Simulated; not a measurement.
## Single-point calculation, with input and output: Al

Al (slab, 12 atoms in the cell), computed with DFT, PBE, plane waves, norm-conserving potentials, no spin polarisation.

The structure derives from an entry of the Crystallography Open Database. Figures and captions count atoms from 1; the log counts them from 0 in places.

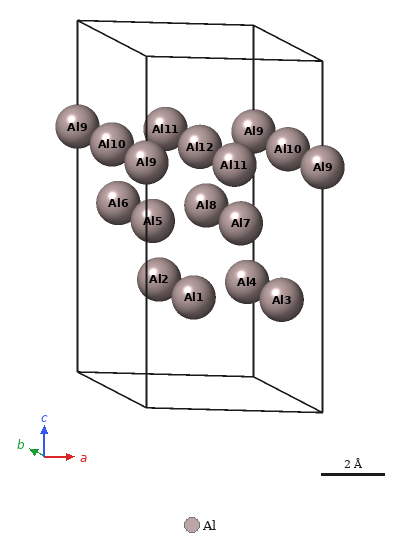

*The structure (spheres-only view of the cell of the calculation, with the vacuum cut short, seen slightly off an axis; atoms are numbered from 1 in the order of the input).*

**Input file**
```yaml
crystal:
  lattice:
    - [5.7135165839, 0.0, 0.0]
    - [-2.8567582919, 4.9480505066, 0.0]
    - [0.0, 0.0, 22.6013781942]
  atoms:
    - { symbol: Al, position: [0.3333333333, 0.1666666667, 0.1769803578] }
    - { symbol: Al, position: [0.3333333333, 0.6666666667, 0.1769803578] }
    - { symbol: Al, position: [0.8333333333, 0.1666666667, 0.1769803578] }
    - { symbol: Al, position: [0.8333333333, 0.6666666667, 0.1769803578] }
    - { symbol: Al, position: [0.1666666667, 0.3333333333, 0.2787759133] }
    - { symbol: Al, position: [0.1666666667, 0.8333333333, 0.2787759133] }
    - { symbol: Al, position: [0.6666666667, 0.3333333333, 0.2787759133] }
    - { symbol: Al, position: [0.6666666667, 0.8333333333, 0.2787759133] }
    - { symbol: Al, position: [0.0, 0.0, 0.3805687476] }
    - { symbol: Al, position: [0.0, 0.5, 0.3805687476] }
    - { symbol: Al, position: [0.5, 0.0, 0.3805687476] }
    - { symbol: Al, position: [0.5, 0.5, 0.3805687476] }
  symmetry: { detect: false }
kpoints:
  mp_grid: { grid: [6, 6, 1] }
hamiltonian:
  xc: pbe
  pseudopotentials: { kind: nc }
scf:
  occupations: { method: gaussian, width: 0.1 }
  algorithm: density_mixing
output:
  forces: true
  eigenvalues: true
efield:
  axis: 3
  dipole_correction: true
  ramp_width: 0.04
```

Launch command:
```bash
dft run input.yaml --threads 1 --pin off --max-ram 3072MiB --backend cpu --events-out ev --progress --plain --runs-dir out
```

**The program's output**
```
Engine: dft, x86_64-unknown-linux-gnu
Pseudopotentials: kind: nc
Pseudopotential: Al, nc, valence charge 3, recommended cutoff 544.227725 eV (normal), Al.nc.paw
Functional definition: PBE
  parameter kappa = 0.804
  parameter beta = 0.06672455060314922
  exchange = pbe_x(kappa = kappa, mu = beta*pi^2/3)
  correlation = pbe_c(beta = beta)
Crystal: 12 atoms, lattice volume = 638.958 Å³
Basis set: ecut = 544.227725 eV, 18373 PW (Γ), exchange–correlation on 90×90×360 points (8 copies of the dense FFT grid, shifted against one another)
Bands: 30, of which v1, the nominal top of the filled ones, is band 18 counted from 1 (17 counted from 0)
Symmetry: 1 space group operations
k-points: 20 of 36 (time reversal used)
Non-local potential: Al, projectors of the file, l = 0: 2, l = 1: 2, l = 2: 2
Initial density: superposition of atomic densities (neutral atoms: chi_scale 0, normalization atom)
Initial wavefunctions: pseudopotential atomic-orbital guess
Functional: x = pbe(κ = 0.804, μ = 0.2195149727645171), c = pbe(β = 0.06672455060314922)
SCF iter   1: F=—  HF=-2006.850990 eV  |F-HF|=—  |Δ(HF+E_count)|=         —  Δρ=1.64e-2  dr2=1.28e1  ethr=3.10e-3  p=-0.000 e·Å  D=-3.32e-10 V/Å  ΔV_dip=0.00 eV  dr2_dipole=6.34e-10  V_vac-E_F(+/−)=6.42/6.42 eV  ⟨swp⟩=8.8  Hψ=4013  notcnv=0
efield: sawtooth ramp at fractional position 0.7588 (placed from the atoms, in the widest stretch of the axis that holds none; the zero of the levels goes with the place), width 0.0400; the density the first Hamiltonian is built on has a dipole p = -0.000 e·Å; the dipole correction subtracts the counter field D = -3.32e-10 V/Å, which shifts the + side's vacuum level by +0.00 eV against the − side's; the planar-averaged density in the ramp window peaks in size at 5.2e-9 e/Å³
preconditioner: auto → LDOS  [metal: Δε(μ)=0.096 eV  Ē_g=6.383 eV  σ=0.100 eV  W_gap=0.47  n_scr=66 (ndim 8)  ℏωp=8.8 eV  f_vac=0.542  D(μ)=5.86/eV (n_scr^D=14)  β→1.0]
SCF iter   2: F=—  HF=-2004.636647 eV  |F-HF|=—  |Δ(HF+E_count)|=    2.21e0  Δρ=3.01e-3  dr2=1.73e-1  ethr=3.10e-3  p=-0.000 e·Å  D=-4.77e-5 V/Å  ΔV_dip=0.00 eV  dr2_dipole=4.92e-7  V_vac-E_F(+/−)=3.64/3.64 eV  ⟨swp⟩=3.0  Hψ=1416  notcnv=0  defer=88
SCF iter   3: F=—  HF=-2004.610444 eV  |F-HF|=—  |Δ(HF+E_count)|=   2.62e-2  Δρ=8.88e-4  dr2=5.08e-3  ethr=4.80e-4  p=0.000 e·Å  D=2.28e-5 V/Å  ΔV_dip=-0.00 eV  dr2_dipole=7.79e-9  V_vac-E_F(+/−)=3.93/3.93 eV  ⟨swp⟩=2.0  Hψ=877  notcnv=0  defer=88
SCF iter   4: F=—  HF=-2004.609074 eV  |F-HF|=—  |Δ(HF+E_count)|=   1.37e-3  Δρ=8.55e-5  dr2=3.63e-4  ethr=1.41e-5  p=-0.000 e·Å  D=-1.75e-5 V/Å  ΔV_dip=0.00 eV  dr2_dipole=2.54e-8  V_vac-E_F(+/−)=3.91/3.91 eV  ⟨swp⟩=2.1  Hψ=888  notcnv=0  defer=88
SCF iter   5: F=—  HF=-2004.609029 eV  |F-HF|=—  |Δ(HF+E_count)|=   4.45e-5  Δρ=1.11e-5  dr2=1.95e-6  ethr=1.01e-6  p=0.000 e·Å  D=1.17e-6 V/Å  ΔV_dip=-0.00 eV  dr2_dipole=3.71e-10  V_vac-E_F(+/−)=3.92/3.92 eV  ⟨swp⟩=2.3  Hψ=811  notcnv=0  defer=88
SCF iter   6: F=—  HF=-2004.608978 eV  |F-HF|=—  |Δ(HF+E_count)|=   5.14e-5  Δρ=2.52e-6  dr2=8.99e-8  ethr=2.78e-10  p=-0.000 e·Å  D=-1.45e-6 V/Å  ΔV_dip=0.00 eV  dr2_dipole=8.73e-10  V_vac-E_F(+/−)=3.92/3.92 eV  ⟨swp⟩=28.1  Hψ=5172  notcnv=0
SCF iter   7: F=-2004.608978 eV  HF=-2004.608978 eV  |F-HF|=6.26e-9  |Δ(HF+E_count)|=   9.31e-9  Δρ=4.27e-7  dr2=7.64e-9  ethr=2.50e-10  p=-0.000 e·Å  D=-5.88e-7 V/Å  ΔV_dip=0.00 eV  dr2_dipole=1.06e-9  V_vac-E_F(+/−)=3.92/3.92 eV  ⟨swp⟩=10.9  Hψ=2458  notcnv=0
the search or the solves at the SCF's close seem to have found levels that the self-consistency loop had missed (the run counts 1). By its estimate they hold under 1e-12 electrons; where the run keeps them, the occupations were computed again with them
SCF 1 converged in 7 iterations: F = -2004.608978 eV  dr2 = 7.64e-9
SCF converged after 7 iterations
Free energy (F): -2004.608978 eV
Harris-Foulkes:  -2004.608978 eV  (|F-HF|=6.26e-9)
Internal energy: -2004.577529 eV  (E = F + TS)
E sigma→0 (E₀):  -2004.593253 eV
Entropy (-TS):   -0.031449 eV (-2.621 meV/atom)
Fermi energy:    -0.214773 eV
Dipole field:    D = 0.000024 V/Å  (p = 0.000084 e·Å, saw-weighted, corrected)
Work function:   Φ+ = 3.9194 eV   Φ− = 3.9200 eV
Levels:          The Fermi level and band energies are counted from a zero that moves with the ramp; work functions are not
--- Per-component energies (eV) ---
  E_band       = -154.983351
  E_kinetic    = 269.229351
  E_local      = -7545.554595  (includes V_loc(G=0)·N_el)
  E_nonlocal   = 139.736075
  E_hartree    = 3665.124259
  E_xc         = -1601.486579
  E_vxc        = -348.640253  (∫ρ·V_xc dr)
  E_efield     = 0.000000  (sawtooth field / dipole correction)
  E_vefield    = -0.000000  (∫n·V_field dr)
  E_ewald      = 3068.373961
  E_smearing   = -0.031449  (= −TS)
  E_closure    = -0.000000  (closes the sum)
  Σ components = -2004.608978   (vs F -2004.608978, Δ=0.00e0)
--- Forces (eV/Å), atoms counted from 1 ---
  atom   1  Al    -0.00000004     0.00000005     0.00112489
  atom   2  Al     0.00000007    -0.00000004     0.00112624
  atom   3  Al     0.00000006    -0.00000003     0.00112488
  atom   4  Al    -0.00000005     0.00000001     0.00112486
  atom   5  Al     0.00000003     0.00000015    -0.00020817
  atom   6  Al     0.00000011    -0.00000007    -0.00020815
  atom   7  Al    -0.00000002     0.00000002    -0.00020829
  atom   8  Al    -0.00000010    -0.00000010    -0.00020816
  atom   9  Al    -0.00000004    -0.00000000    -0.00092398
  atom  10  Al     0.00000024     0.00000014    -0.00092269
  atom  11  Al     0.00000002    -0.00000030    -0.00092268
  atom  12  Al    -0.00000025     0.00000017    -0.00092274
  max |Σ_I F_I| component: 2.40e-5 eV/Å
--- Band table (eV; the first three rows and the last of 20) ---
  k-point 0: bands = ["-10.7872", "-9.0773", "-6.3779", "-4.9091", "-4.9091", "-4.9091", "-4.8761", "-4.8761", "-4.8761", "-3.4965", "-3.4965", "-3.4965", "-3.2716", "-2.9483", "-2.9483", "-2.9483", "-0.6036", "-0.6036", "-0.6036", "-0.3657", "-0.3657", "-0.3656", "0.2908", "2.3870", "2.3870", "2.3870", "2.4341", "2.4341", "2.4341", "2.7432"]
  k-point 1: bands = ["-10.6198", "-8.9112", "-6.6629", "-6.2123", "-5.6929", "-5.6929", "-4.9959", "-4.0537", "-4.0537", "-3.7897", "-3.7897", "-3.1139", "-2.9492", "-2.1995", "-2.1299", "-2.1299", "-1.2098", "-1.2098", "-1.0500", "0.4478", "0.5706", "0.5706", "0.6705", "1.5635", "1.6508", "1.6508", "2.9052", "3.4196", "3.4196", "3.6955"]
  k-point 2: bands = ["-10.1187", "-8.4141", "-8.1328", "-6.4461", "-6.1764", "-6.1764", "-5.7176", "-4.5162", "-4.5162", "-3.7782", "-2.6416", "-2.4831", "-2.4831", "-1.7369", "-1.7369", "-0.8566", "-0.5947", "-0.5947", "-0.3039", "0.9099", "0.9836", "0.9836", "1.2298", "1.4798", "1.4798", "2.1515", "2.1515", "2.9359", "3.2278", "3.2278"]
  k-point 19: bands = ["-9.2877", "-9.2877", "-7.5901", "-7.5901", "-6.3381", "-6.3381", "-4.9002", "-4.9002", "-4.6735", "-4.6735", "-2.1170", "-2.1170", "-1.8582", "-1.8582", "-0.7042", "-0.7042", "-0.4322", "-0.4322", "0.7282", "0.7282", "1.1045", "1.1045", "1.4325", "1.4325", "1.5156", "1.5156", "2.4537", "2.4537", "3.6691", "3.6691"]
```

**Summary**

```tsv
quantity	value
outcome	converged
electrons treated	36
free energy	−2004.6090 eV
Fermi energy	−0.215 eV
gap on the k-point mesh	none (metallic)
largest force (length of the vector)	0.001 eV/Å
hardware	1 thread of Intel Xeon (Granite Rapids), 32 GiB of memory available, shared host
wall time	31 s
peak memory	0.84 GiB
```

**Remarks**

Settings chosen away from the usual ones: hamiltonian.pseudopotentials set to {"kind": "nc"}; crystal.symmetry set to {"detect": false}; scf.algorithm set to density_mixing; basis.ecutwfc removed.
